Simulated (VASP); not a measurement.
# The crystal structure of LiVO₂

LiVO₂ in the monoclinic space group C2/m, a = 5.116 Å, b = 2.938 Å, c = 5.153 Å and β = 110.0°. Cell and atoms were relaxed with PBEsol+U in VASP.

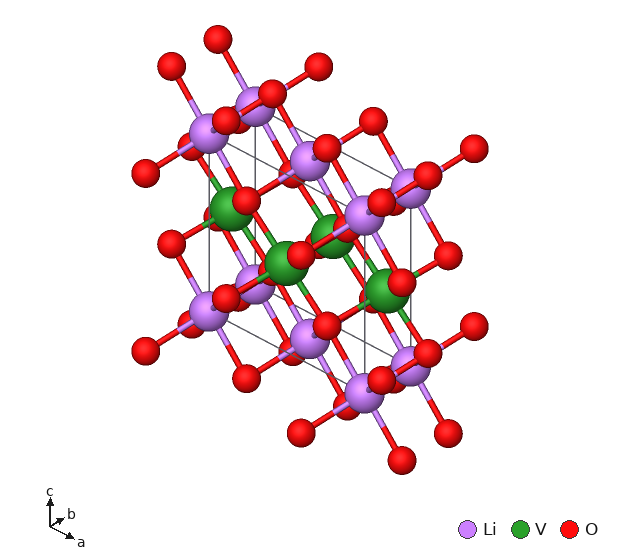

Thin lines mark the conventional cell. Atoms beyond the cell are drawn where they complete the neighbours of those inside.

**How many O atoms surround each Li, and how are they arranged?** Six O, at the corners of an octahedron, 2.14 Å away.

**How many O atoms surround each V, and how are they arranged?** Six O, at the corners of an octahedron, 2.03–2.07 Å away.

**And seen from O: to which atoms is it bound?** To three Li and three V.

The relaxed cell's volume is 6.0 % larger than the measured one.

The run (VASP, cell relaxation, PBEsol+U, spin-polarised, LiVO2, 8 atoms, k-mesh 9×9×5, cutoff 650 eV) took 9.3 min on 8 MPI ranks of Intel Xeon 6975P-C (Granite Rapids), shared host.
